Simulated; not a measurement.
# Real and imaginary parts of ε for Be₂C

Be₂C in the cubic space group Fm3̄m, with a = 4.330 Å. The program computed the response with LDA, for independent particles, on a mesh of 10 × 10 × 10 k-points, with Gaussian lines of 0.25 eV full width.

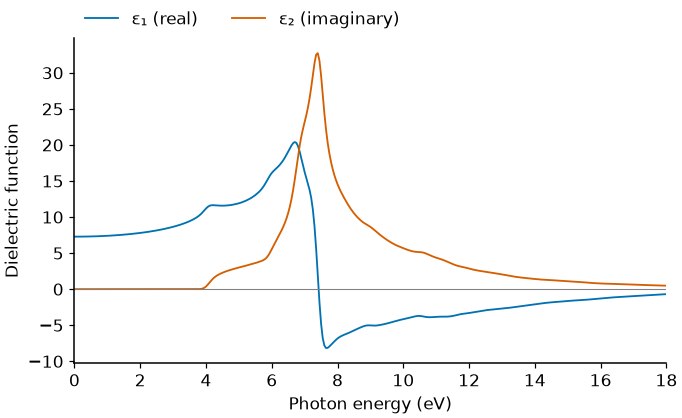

## Read from the plot

1. What refractive index does the plot give for light well below the gap?
2. At which photon energy is ε₂ largest?

## Answers

1. √7.27 = 2.70.
2. At 7.4 eV.

Weak waves in the curves can still stem from the k-mesh. Excitons are missing, so measured absorption is stronger near its onset. Local fields are left out too. The smallest gap of all, 1.33 eV on the mesh, is indirect; the weak absorption that sets in there needs phonons and is missing here. LDA as a rule gives too small gaps, so direct absorption probably starts at a higher energy in the real crystal.

Cost of the run (SCF and optical response, LDA, Be2C, 3 atoms, k-mesh 9×9×9, cutoff 420 eV, dense mesh 10×10×10): 2.6 s of wall time on 4 threads of Arm Neoverse V2, shared host.
